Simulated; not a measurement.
# Zone-centre vibrations of MgO

Periclase (MgO), cubic, space group Fm3̄m (No. 225), with a = 4.161 Å. The modes were computed with LDA by linear response (a plane-wave cutoff of 420 eV and 12 × 12 × 12 k-points), at the computed lattice constants. Each line is drawn with a width of 8 cm⁻¹, chosen for the plot; the lines are those of transverse modes, and the longitudinal ones of polar modes lie higher.

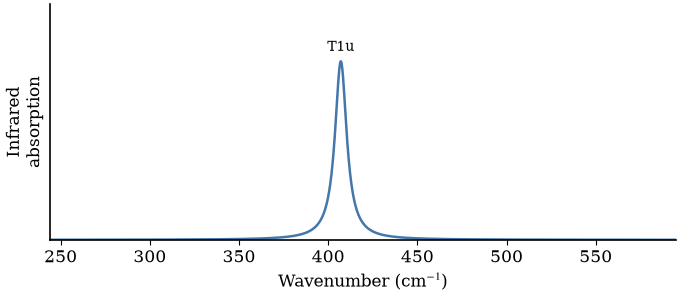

With two atoms in the primitive cell there are 3 optical modes. The two transverse ones lie at 407.1 cm⁻¹; the longitudinal one is lifted by its electric field. The vibrations raise the dielectric constant from 3.18 (electrons alone) to 9.80. By the Lyddane–Sachs–Teller relation the longitudinal partner of the single infrared mode then lies at 714 cm⁻¹.

Run time: 3.5 s on 4 threads of Arm Neoverse V2, shared host (DFPT phonons, LDA, MgO, 2 atoms, k-mesh 12×12×12, cutoff 420 eV).
